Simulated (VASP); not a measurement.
Consider PbO2.

```
Pb O
1.0
     4.99496    0.00000    0.00000
     0.00000    4.99496    0.00000
     0.00000    0.00000    3.40900
Pb O
2 4
Direct
  0.50000 0.50000 0.50000
  0.00000 0.00000 0.00000
  0.69257 0.69257 0.00000
  0.80743 0.19257 0.50000
  0.19257 0.80743 0.50000
  0.30743 0.30743 0.00000
```

Space group P4₂/mnm; a structure from a database of computed crystals, not necessarily the ambient phase; computed pressure about 6 GPa in this cell.

Method: VASP 6.6.1, VASP Kohn-Sham DFT of a periodic cell, PBE, VASP PAW PBE potentials, recommended.

Question: What will maps of the valence pseudo-density and electron localisation function show?

Answer: Pb–O (2.17 Å): ρ at the midpoint is about 0.63 e/Å³; the ELF peaks at about 0.80 in the valence shell of O, 0.6 Å from its nucleus, and drops to about 0.25 between the two atoms.

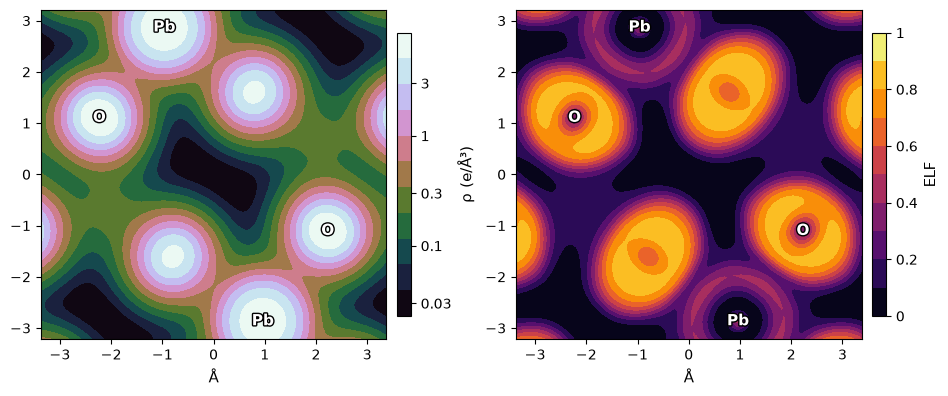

Computed valence pseudo-density and electron localisation function on the (111) plane of the conventional cell, in this order. Atoms just off the plane (O, 0.3 Å away) can leave unmarked features too.

Timing: the PBE single point behind this (6 atoms in its input) took 2.3 min of wall time on one MPI rank of Intel Xeon Platinum 8259CL (Skylake/Cascade Lake). The command was `mpirun -np 1 vasp_std > vasp.out`. The host was shared with other jobs, which can slow a run.
